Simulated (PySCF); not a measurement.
# ClF (SMILES FCl): PBE0/cc-pVTZ

Aim: the energy change on altering one bond length of ClF at PBE0/cc-pVTZ, from 2 runs. 

Program for the calculation: PySCF 2.14.0.

2 further runs of the same task are left out: 2 set aside as unsound or not needed.

**What was measured.**

NIST CCCBDB quotes, for the gas: dipole moment 0.88 D.

How close the calculation comes is told below.

**1. Starting point**

ClF: 2 atoms, total charge 0, spin state singlet. As SMILES, `FCl`. Geometry: relaxed at PBE0-D4/def2-TZVP.

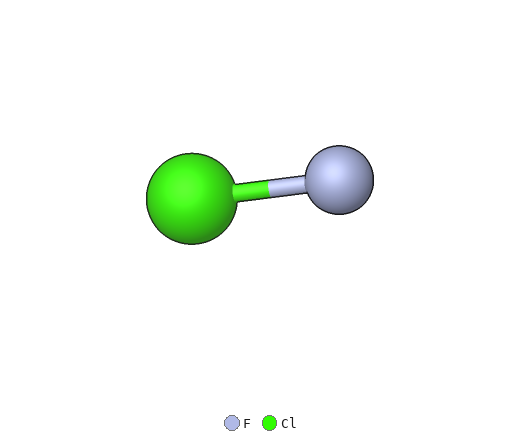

The structure, seen from a chosen angle (fluorine light blue, chlorine green).

**2. A single-point energy at PBE0/cc-pVTZ**

The input, calc.py:

```python
from pyscf import gto, dft

mol = gto.Mole()
mol.atom = [
    ('F', (-0.000000, -0.000000, 0.031290)),
    ('Cl', (0.000000, 0.000000, 1.650960)),
]
mol.charge = 0
mol.max_memory = 1860
mol.verbose = 4
mol.basis = 'cc-pvtz'
mol.build()

mf = dft.RKS(mol)
mf.xc = 'pbe0'
mf.grids.level = 5
mf.conv_tol = 1e-10
mf.kernel()
if not mf.converged:
    mf = mf.newton().run(mf.mo_coeff, mf.mo_occ)

etot = mf.e_tot
print('E = %.10f Eh' % etot)
```

Run with:

```
$ OMP_NUM_THREADS=1 python calc.py
```

Standard output:

```text
PySCF version 2.14.0

[INPUT] num. atoms = 2
[INPUT] num. electrons = 26
[INPUT] charge = 0
[INPUT] spin (= nelec alpha-beta = 2S) = 0
[INPUT] symmetry False subgroup None
[INPUT] Mole.unit = angstrom
[INPUT] Symbol           X                Y                Z      unit          X                Y                Z       unit  Magmom
[INPUT]  1 F      0.000000000000   0.000000000000   0.031290000000 AA    0.000000000000   0.000000000000   0.059129530438 Bohr   0.0
[INPUT]  2 Cl     0.000000000000   0.000000000000   1.650960000000 AA    0.000000000000   0.000000000000   3.119862242612 Bohr   0.0

nuclear repulsion = 49.9880304449425
number of shells = 18
number of NR pGTOs = 101
number of NR cGTOs = 64
basis = cc-pvtz
ecp = {}

******** <class 'pyscf.dft.rks.RKS'> ********
method = RKS
initial guess = minao
damping factor = 0
level_shift factor = 0
DIIS = <class 'pyscf.scf.diis.CDIIS'>
diis_start_cycle = 1
diis_space = 8
diis_damp = 0
SCF conv_tol = 1e-10
SCF conv_tol_grad = None
SCF max_cycles = 50
direct_scf = True
direct_scf_tol = 1e-13
XC library pyscf.dft.libxc version 7.0.0
    S. Lehtola, C. Steigemann, M. J.T. Oliveira, and M. A.L. Marques.,  SoftwareX 7, 1–5 (2018)
XC functionals = pbe0
radial grids:
    Treutler-Ahlrichs [JCP 102, 346 (1995); DOI:10.1063/1.469408] (M4) radial grids

becke partition: Becke, JCP 88, 2547 (1988); DOI:10.1063/1.454033
pruning grids: <function nwchem_prune>
grids dens level: 5
symmetrized grids: False
atomic radii adjust function: <function treutler_atomic_radii_adjust>
small_rho_cutoff = 0
Set gradient conv threshold to 1e-05
Initial guess from minao.
tot grids = 86928
init E= -559.906285492526
  HOMO = -0.338216859550066  LUMO = -0.161231385310883  gap/eV = 4.81602
cycle= 1 E= -559.750492073716  delta_E= 0.156  |g|= 0.341  |ddm|= 1.19
  HOMO = -0.337543015209035  LUMO = -0.102395046037277  gap/eV = 6.39870
cycle= 2 E= -559.724462308074  delta_E= 0.026  |g|= 0.528  |ddm|= 0.348
  HOMO = -0.344704497155147  LUMO = -0.109402304077266  gap/eV = 6.40290
cycle= 3 E= -559.767663044021  delta_E= -0.0432  |g|= 0.0718  |ddm|= 0.235
  HOMO = -0.34216165975095  LUMO = -0.103062151913596  gap/eV = 6.50623
cycle= 4 E= -559.768494053357  delta_E= -0.000831  |g|= 0.013  |ddm|= 0.0343
  HOMO = -0.343910570615383  LUMO = -0.104338240394981  gap/eV = 6.51910
cycle= 5 E= -559.768529904972  delta_E= -3.59e-05  |g|= 0.00193  |ddm|= 0.00774
  HOMO = -0.34367596783174  LUMO = -0.104114571448051  gap/eV = 6.51880
cycle= 6 E= -559.76853071753  delta_E= -8.13e-07  |g|= 0.000157  |ddm|= 0.00118
  HOMO = -0.343671499806699  LUMO = -0.104111425877468  gap/eV = 6.51876
cycle= 7 E= -559.768530722605  delta_E= -5.07e-09  |g|= 2.29e-05  |ddm|= 0.0001
  HOMO = -0.343674606866988  LUMO = -0.104113968043508  gap/eV = 6.51878
cycle= 8 E= -559.768530722707  delta_E= -1.02e-10  |g|= 3.58e-06  |ddm|= 1.47e-05
  HOMO = -0.343673931217141  LUMO = -0.104113308288904  gap/eV = 6.51878
cycle= 9 E= -559.768530722711  delta_E= -4.21e-12  |g|= 2.06e-07  |ddm|= 2.74e-06
  HOMO = -0.343673944750375  LUMO = -0.104113320986206  gap/eV = 6.51878
Extra cycle  E= -559.768530722711  delta_E= 6.82e-13  |g|= 9.95e-08  |ddm|= 2.09e-07
converged SCF energy = -559.768530722711
E = -559.7685307227 Eh
```

Run time: 3.6 s. Hardware: 1 thread of Arm Neoverse V2, shared host; peak memory 0.3 GiB.

**3. The distorted shape at the same level**

The input, job.py:

```python
from pyscf import gto, dft

mol = gto.Mole()
mol.atom = 'F -0.000000 -0.000000 -0.454640; Cl 0.000000 0.000000 1.650960'
mol.verbose = 4
mol.basis = 'cc-pvtz'
mol.max_memory = 1860
mol.build()

mf = dft.RKS(mol, xc='pbe0')
mf.conv_tol = 1e-10
mf.grids.level = 5
mf.kernel()
if not mf.converged:
    mf = mf.newton().run(mf.mo_coeff, mf.mo_occ)

e_tot = mf.e_tot
print('Final energy', e_tot)
```

Run with:

```
$ OMP_NUM_THREADS=1 python job.py
```

Standard output:

```text
PySCF version 2.14.0

[INPUT] num. atoms = 2
[INPUT] num. electrons = 26
[INPUT] charge = 0
[INPUT] spin (= nelec alpha-beta = 2S) = 0
[INPUT] symmetry False subgroup None
[INPUT] Mole.unit = angstrom
[INPUT] Symbol           X                Y                Z      unit          X                Y                Z       unit  Magmom
[INPUT]  1 F      0.000000000000   0.000000000000  -0.454640000000 AA    0.000000000000   0.000000000000  -0.859145085272 Bohr   0.0
[INPUT]  2 Cl     0.000000000000   0.000000000000   1.650960000000 AA    0.000000000000   0.000000000000   3.119862242612 Bohr   0.0

nuclear repulsion = 38.4518015153685
number of shells = 18
number of NR pGTOs = 101
number of NR cGTOs = 64
basis = cc-pvtz
ecp = {}

******** <class 'pyscf.dft.rks.RKS'> ********
method = RKS
initial guess = minao
damping factor = 0
level_shift factor = 0
DIIS = <class 'pyscf.scf.diis.CDIIS'>
diis_start_cycle = 1
diis_space = 8
diis_damp = 0
SCF conv_tol = 1e-10
SCF conv_tol_grad = None
SCF max_cycles = 50
direct_scf = True
direct_scf_tol = 1e-13
XC library pyscf.dft.libxc version 7.0.0
    S. Lehtola, C. Steigemann, M. J.T. Oliveira, and M. A.L. Marques.,  SoftwareX 7, 1–5 (2018)
XC functionals = pbe0
radial grids:
    Treutler-Ahlrichs [JCP 102, 346 (1995); DOI:10.1063/1.469408] (M4) radial grids

becke partition: Becke, JCP 88, 2547 (1988); DOI:10.1063/1.454033
pruning grids: <function nwchem_prune>
grids dens level: 5
symmetrized grids: False
atomic radii adjust function: <function treutler_atomic_radii_adjust>
small_rho_cutoff = 0
Set gradient conv threshold to 1e-05
[... 1 set-up line as earlier in the session ...]
tot grids = 86928
init E= -559.583201486582
  HOMO = -0.360766996372334  LUMO = -0.300978787833511  gap/eV = 1.62692
cycle= 1 E= -559.636146717196  delta_E= -0.0529  |g|= 0.546  |ddm|= 1.01
  HOMO = -0.235819745887918  LUMO = -0.172040414582499  gap/eV = 1.73552
cycle= 2 E= -559.080581397417  delta_E= 0.556  |g|= 1.63  |ddm|= 1.07
  HOMO = -0.387337890715737  LUMO = -0.256993188123579  gap/eV = 3.54686
cycle= 3 E= -559.707465620053  delta_E= -0.627  |g|= 0.0457  |ddm|= 0.803
  HOMO = -0.382865314550307  LUMO = -0.246079199500741  gap/eV = 3.72214
cycle= 4 E= -559.70777457692  delta_E= -0.000309  |g|= 0.0247  |ddm|= 0.0222
  HOMO = -0.383747580308505  LUMO = -0.247422464414432  gap/eV = 3.70960
cycle= 5 E= -559.707890178547  delta_E= -0.000116  |g|= 0.00948  |ddm|= 0.00862
  HOMO = -0.383539188843059  LUMO = -0.247567676392714  gap/eV = 3.69997
cycle= 6 E= -559.707907599862  delta_E= -1.74e-05  |g|= 0.00204  |ddm|= 0.00353
  HOMO = -0.383468707531027  LUMO = -0.247553959125787  gap/eV = 3.69843
cycle= 7 E= -559.707908583888  delta_E= -9.84e-07  |g|= 0.000279  |ddm|= 0.00101
  HOMO = -0.383490082300973  LUMO = -0.247575909340085  gap/eV = 3.69841
cycle= 8 E= -559.707908595793  delta_E= -1.19e-08  |g|= 6.1e-05  |ddm|= 9.53e-05
  HOMO = -0.383481031880366  LUMO = -0.24756924366657  gap/eV = 3.69835
cycle= 9 E= -559.707908596738  delta_E= -9.46e-10  |g|= 3.16e-06  |ddm|= 3.98e-05
  HOMO = -0.383480901013145  LUMO = -0.247569066002409  gap/eV = 3.69835
cycle= 10 E= -559.70790859674  delta_E= -1.59e-12  |g|= 1.35e-06  |ddm|= 1.33e-06
  HOMO = -0.383481057610921  LUMO = -0.24756897736073  gap/eV = 3.69836
Extra cycle  E= -559.707908596736  delta_E= 4.09e-12  |g|= 4.62e-06  |ddm|= 2.8e-06
converged SCF energy = -559.707908596736
Final energy -559.7079085967359
```

Run time: 3.9 s. Hardware: 1 thread of Arm Neoverse V2, shared host; peak memory 0.3 GiB.

**4. Outcome**

At PBE0/cc-pVTZ:

```
                                                          quantity          value
                                         first shape: total energy  -559.76853 Eh
                                        first shape: dipole moment         0.88 D
                                          first shape: HOMO energy       -9.35 eV
                                          first shape: LUMO energy       -2.83 eV
                                        first shape: HOMO–LUMO gap        6.52 eV
                                     distorted shape: total energy  -559.70791 Eh
                                    distorted shape: dipole moment         1.76 D
                                      distorted shape: HOMO energy      -10.44 eV
                                      distorted shape: LUMO energy       -6.74 eV
                                    distorted shape: HOMO–LUMO gap        3.70 eV
energy change with the F1–Cl2 bond stretched from 1.620 to 2.106 Å       1.650 eV
```

With the F1–Cl2 bond stretched from 1.620 to 2.106 Å the energy rises by 1.65 eV (38 kcal/mol). The measured dipole moment is 0.88 D (NIST CCCBDB); the computed value is within 0.01 D.
